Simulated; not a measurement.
Run report: Cu₃N, single-point calculation

System: Cu₃N (4 atoms in the cell).
Method: DFT, PBE, plane waves, PAW, Ueff = 8 eV on Cu d, no spin polarisation.

The structure derives from an entry of the Crystallography Open Database.

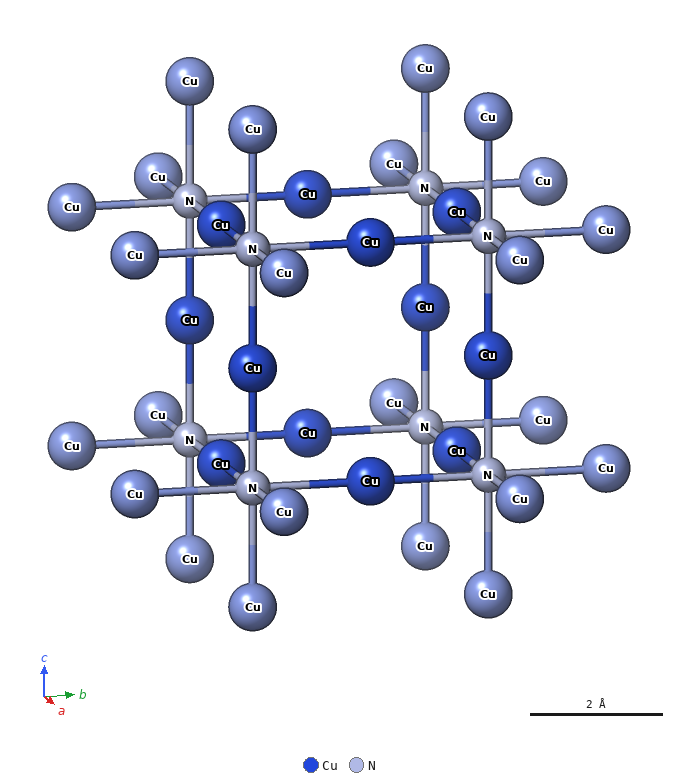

Fig. 1: The structure as given in the input (ball-and-stick view of the cell of the calculation, seen slightly off an axis; neighbours outside the cell are drawn fainter). Near neighbours in the crystal (not all of them lie inside the picture): Cu has 2 N at 1.85 Å; N has 6 Cu at 1.85 Å.

Input file
```yaml
crystal:
  lattice:
    - [3.70884389, 0.0, 0.0]
    - [0.0, 3.70884389, 0.0]
    - [0.0, 0.0, 3.70884389]
  atoms:
    - { symbol: Cu, position: [0.5, 0.0, 0.0] }
    - { symbol: Cu, position: [0.0, 0.5, 0.0] }
    - { symbol: Cu, position: [0.0, 0.0, 0.5] }
    - { symbol: "N", position: [0.0, 0.0, 0.0] }
basis:
  ecutwfc: 420
  ecutrho_ratio: 4
kpoints:
  mp_grid: { grid: [10, 10, 10] }
hamiltonian:
  xc: pbe
  hubbard: { sites: [{ species: Cu, l: d, u_eff: 8.0 }], double_counting: amf }
scf:
  occupations: { method: gaussian, width: 0.01 }
  n_extra_bands: 2
output:
  forces: true
  eigenvalues: true
  stress: true
```

Run on 1 thread of Arm Neoverse V2, 128 GiB of memory available, shared host.

Launched with:
```bash
dft run input.yaml --threads 1 --pin off --max-ram 2560MiB --backend cpu --events-out ev --progress --plain --runs-dir out
```

Output
```
Cu: projections on atomic orbitals take those of the free atom [Ne] 3s2 3p6 3d10 4s1, of charge +0.00 (hamiltonian.pseudopotentials.projection_atoms); the dataset's partial waves leave at most 2.0e-6 of an orbital's norm unspanned inside its sphere
N: projections on atomic orbitals take those of the free atom [He] 2s2 2p3, of charge +0.00 (hamiltonian.pseudopotentials.projection_atoms); the dataset's partial waves leave at most 9.3e-9 of an orbital's norm unspanned inside its sphere
scf.n_extra_bands = 2 over 31 filled bands (N_el = 62.0): the run solves 33 bands
Engine: dft, aarch64-unknown-linux-gnu
Pseudopotentials: kind: paw
Pseudopotential: Cu, paw, valence charge 19, recommended cutoff 420 eV (normal), Cu.paw
Pseudopotential: N, paw, valence charge 5, recommended cutoff 420 eV (normal), N.paw
Functional definition: PBE
  parameter kappa = 0.804
  parameter beta = 0.06672455060314922
  exchange = pbe_x(kappa = kappa, mu = beta*pi^2/3)
  correlation = pbe_c(beta = beta)
Crystal: 4 atoms, lattice volume = 51.017 Å³
Basis set: ecut = 420 eV, 1021 PW (Γ), exchange–correlation on 50×50×50 points (8 copies of the dense FFT grid, shifted against one another)
Bands: 33, of which v1, the nominal top of the filled ones, is band 31 counted from 1 (30 counted from 0)
Symmetry: 48 space group operations
Space group: Pm-3m (ITA 221), of the structure as read, at distance tolerance 3.7e-5 Å
k-points: 56 of 1000
Non-local potential: Cu, projectors of the file, l = 0: 3, l = 1: 2, l = 2: 3, l = 3: 1
Non-local potential: N, projectors of the file, l = 0: 2, l = 1: 2, l = 2: 1
PAW form: soft (Blöchl's): semilocal exchange-correlation on the pseudo side does not see the compensation charge
PAW one-centre angular grid: Cu, 590 points (default); XC on 64 Gauss nodes
PAW one-centre angular grid: N, 110 points (default); XC on 64 Gauss nodes
Initial density: superposition of atomic densities (chi_scale 0.1, normalization cell, long waves of neutral atoms under a Hubbard term (reshape's long-wave potential 0.01 eV rms, cloud 2.03 Å wide))
Initial wavefunctions: pseudopotential atomic-orbital guess
Functional: x = pbe(κ = 0.804, μ = 0.2195149727645171), c = pbe(β = 0.06672455060314922)
SCF iter   1: F=—  HF=-20259.941459 eV  |F-HF|=—  |Δ(HF+E_count)|=         —  Δρ=1.78e-1  dr2=1.05e1  ethr=3.10e-3  ⟨swp⟩=4.7  Hψ=5961  notcnv=0
preconditioner: auto → LDOS  [insulator: Δε(μ)=0.163 eV  Ē_g=6.445 eV  σ=0.010 eV  W_gap=0.62  n_scr=18 (ndim 8)  ℏωp=32.0 eV  f_vac=0.110  D(μ)=2.57/eV (n_scr^D=26)  ε∞_Penn≈25.7  β→1.0]
SCF iter   2: F=—  HF=-20263.880321 eV  |F-HF|=—  |Δ(HF+E_count)|=    3.94e0  Δρ=2.41e-1  dr2=1.29e1  ethr=3.10e-3  ⟨swp⟩=3.3  Hψ=5237  notcnv=0
preconditioner: auto → Resta (q_TF=auto, 2.818 Å⁻¹)  ε∞=16.9  [insulator: Δε(μ)=1.344 eV  Ē_g=8.040 eV  σ=0.010 eV  W_gap=1.00  n_scr=18 (ndim 8)  ℏωp=32.0 eV  f_vac=0.076  D(μ)=0.00/eV (n_scr^D=0)  ε∞_Penn≈16.9  β→0.5]
SCF iter   3: F=—  HF=-20258.824184 eV  |F-HF|=—  |Δ(HF+E_count)|=    5.06e0  Δρ=5.41e-2  dr2=5.19e-1  ethr=3.10e-3  ⟨swp⟩=3.0  Hψ=4352  notcnv=0
SCF iter   4: F=—  HF=-20258.433654 eV  |F-HF|=—  |Δ(HF+E_count)|=   3.91e-1  Δρ=1.20e-2  dr2=4.02e-2  ethr=8.36e-4  ⟨swp⟩=3.6  Hψ=4242  notcnv=0
SCF iter   5: F=—  HF=-20258.457152 eV  |F-HF|=—  |Δ(HF+E_count)|=   2.35e-2  Δρ=1.60e-2  dr2=7.77e-2  ethr=6.48e-5  ⟨swp⟩=2.1  Hψ=3031  notcnv=0
SCF iter   6: F=—  HF=-20258.447635 eV  |F-HF|=—  |Δ(HF+E_count)|=   9.52e-3  Δρ=4.09e-3  dr2=6.40e-3  ethr=6.48e-5  ⟨swp⟩=2.0  Hψ=3230  notcnv=0
SCF iter   7: F=—  HF=-20258.446648 eV  |F-HF|=—  |Δ(HF+E_count)|=   9.87e-4  Δρ=1.31e-3  dr2=1.05e-3  ethr=1.03e-5  ⟨swp⟩=2.0  Hψ=2823  notcnv=0
SCF iter   8: F=—  HF=-20258.446494 eV  |F-HF|=—  |Δ(HF+E_count)|=   1.55e-4  Δρ=2.50e-4  dr2=6.18e-5  ethr=1.69e-6  ⟨swp⟩=2.0  Hψ=2746  notcnv=0
SCF iter   9: F=—  HF=-20258.446490 eV  |F-HF|=—  |Δ(HF+E_count)|=   4.00e-6  Δρ=1.55e-4  dr2=7.81e-6  ethr=9.97e-8  ⟨swp⟩=2.0  Hψ=2785  notcnv=0
SCF iter  10: F=—  HF=-20258.446490 eV  |F-HF|=—  |Δ(HF+E_count)|=   8.71e-7  Δρ=5.47e-5  dr2=1.23e-6  ethr=1.26e-8  ⟨swp⟩=2.0  Hψ=2607  notcnv=0
SCF iter  11: F=-20258.446491 eV  HF=-20258.446491 eV  |F-HF|=3.59e-8  |Δ(HF+E_count)|=   3.25e-7  Δρ=1.04e-5  dr2=5.24e-8  ethr=1.61e-10  ⟨swp⟩=3.1  Hψ=8056  notcnv=0
SCF 1 converged in 11 iterations: F = -20258.446491 eV  dr2 = 5.24e-8
  greatest PAW one-centre occupation: 1.000 electrons in one spin orbital (limit 2), on the Cu atom at site 0 (counted from 0), in its partial waves of l = 0
```

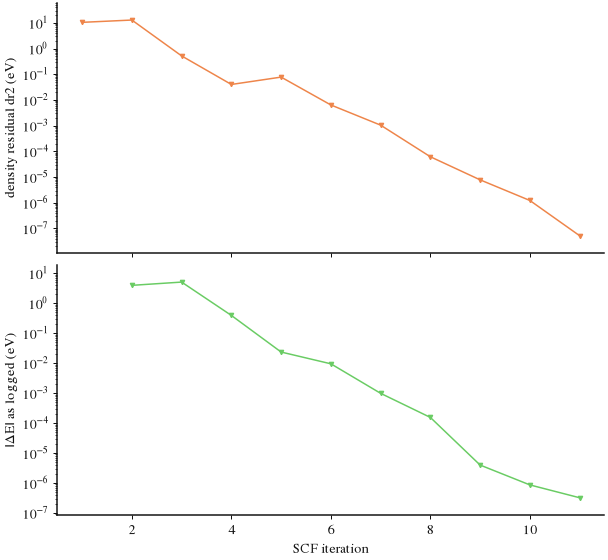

Fig. 2: Convergence of the self-consistent field: density residual dr2 and size of the energy change against the SCF iteration. The residual falls almost steadily, with no more than small rises.

```
SCF converged after 11 iterations
Free energy (F): -20258.446491 eV
Harris-Foulkes:  -20258.446491 eV  (|F-HF|=3.59e-8)
Internal energy: -20258.446402 eV  (E = F + TS)
E sigma→0 (E₀):  -20258.446447 eV
Entropy (-TS):   -0.000089 eV (-0.022 meV/atom)
Fermi energy:    12.666356 eV
--- Per-component energies (eV) ---
  E_band       = -1328.866428
  E_kinetic    = 1031.945927
  E_local      = -15030.492024  (includes V_loc(G=0)·N_el)
  E_nonlocal   = 1219.166182
  E_hartree    = 6624.148269
  E_xc         = -327.947334
  E_vxc        = -422.082194  (∫ρ·V_xc dr)
  E_hubbard    = -0.361214  (on-site DFT+U / exact-exchange correction)
  E_vhub       = -0.722390  (the Hubbard potential's part of the band-sum identity)
  E_paw        = -5116.608115  (= ΣΔE_a)
  E_vpaw       = -1375.000032  (= ΣTr[D̂ρ^β])
  E_aug_tail   = 0.001010  (compensation charges beyond the density's cutoff)
  E_ewald      = -8658.299104
  E_smearing   = -0.000089  (= −TS)
  E_closure    = 0.000000  (closes the sum)
  Σ components = -20258.446491   (vs F -20258.446491, Δ=0.00e0)
DFT+U double counting: amf (around mean field; hamiltonian.hubbard.double_counting)
--- Forces (eV/Å), atoms counted from 1 ---
  atom   1  Cu    -0.00000000    -0.00000000     0.00000000
  atom   2  Cu     0.00000000    -0.00000000     0.00000000
  atom   3  Cu     0.00000000     0.00000000     0.00000000
  atom   4  N     -0.00000000     0.00000000    -0.00000000
  max |Σ_I F_I| component: 9.70e-29 eV/Å
--- Stress (GPa, compression-positive) ---
       13.230977       0.000000       0.000000
        0.000000      13.230977       0.000000
        0.000000       0.000000      13.230977
  P = ⅓ Tr σ = 13.2310 GPa (132.310 kbar)
--- Band table (eV; the first three rows and the last of 56) ---
  k-point 0: bands = ["-100.4090", "-100.3995", "-100.3995", "-58.0734", "-58.0734", "-58.0734", "-57.6441", "-57.6441", "-57.6441", "-57.6387", "-57.6387", "-57.6387", "-4.9075", "7.1185", "7.3549", "7.3549", "7.3549", "7.9510", "7.9510", "7.9510", "8.5254", "8.5254", "9.6944", "9.6944", "9.6944", "10.2722", "10.2722", "10.2722", "10.3886", "10.4825", "10.4825", "14.1827", "18.2348"]
  k-point 1: bands = ["-100.4088", "-100.3996", "-100.3994", "-58.0733", "-58.0733", "-58.0732", "-57.6443", "-57.6440", "-57.6440", "-57.6389", "-57.6389", "-57.6387", "-4.8661", "6.7927", "7.1795", "7.1795", "7.3978", "7.9628", "8.1137", "8.1137", "8.5570", "8.5710", "9.6820", "9.6964", "9.6964", "10.2722", "10.3134", "10.3134", "10.3603", "10.4846", "10.6008", "14.2885", "17.6059"]
  k-point 2: bands = ["-100.4082", "-100.4002", "-100.3994", "-58.0731", "-58.0731", "-58.0728", "-57.6449", "-57.6438", "-57.6438", "-57.6394", "-57.6394", "-57.6388", "-4.7546", "6.0340", "6.8940", "6.8940", "7.6183", "7.9943", "8.3558", "8.3558", "8.6103", "8.6994", "9.6486", "9.7001", "9.7001", "10.2724", "10.2776", "10.4354", "10.4354", "10.4902", "10.7111", "14.5260", "16.8084"]
  k-point 55: bands = ["-100.4029", "-100.4029", "-100.4029", "-58.1252", "-58.0449", "-58.0449", "-57.6652", "-57.6652", "-57.6652", "-57.6200", "-57.6200", "-57.6200", "-3.4636", "4.1275", "4.1275", "4.1275", "8.2527", "8.9975", "8.9975", "8.9975", "9.5105", "9.5105", "9.5105", "9.9146", "9.9146", "10.2605", "10.2605", "10.2605", "12.7231", "12.7231", "12.7231", "13.1669", "13.1669"]
Occupation matrices written to [file]
```

Results in brief

| quantity | value |
| --- | --- |
| outcome | converged |
| space group (tolerance 0.01 Å) | Pm-3m (221) |
| electrons treated | 62 |
| free energy | −20258.4465 eV |
| Fermi energy | 12.666 eV |
| gap on the k-point mesh | none (metallic) |
| pressure | 13.23 GPa |
| largest force (length of the vector) | under 0.001 eV/Å |
| wall time | 9.6 s |
| peak memory | 0.46 GiB |

Notes

Settings chosen away from the usual ones: basis.ecutrho_ratio set to 4; hamiltonian.hubbard set to {"sites": [{"species": "Cu", "l": "d", "u_eff": 8.0}], "double_counting": "amf"}; scf.n_extra_bands set to 2. The cell is under a pressure of 13.2 GPa at this level, so it is not at its equilibrium volume.
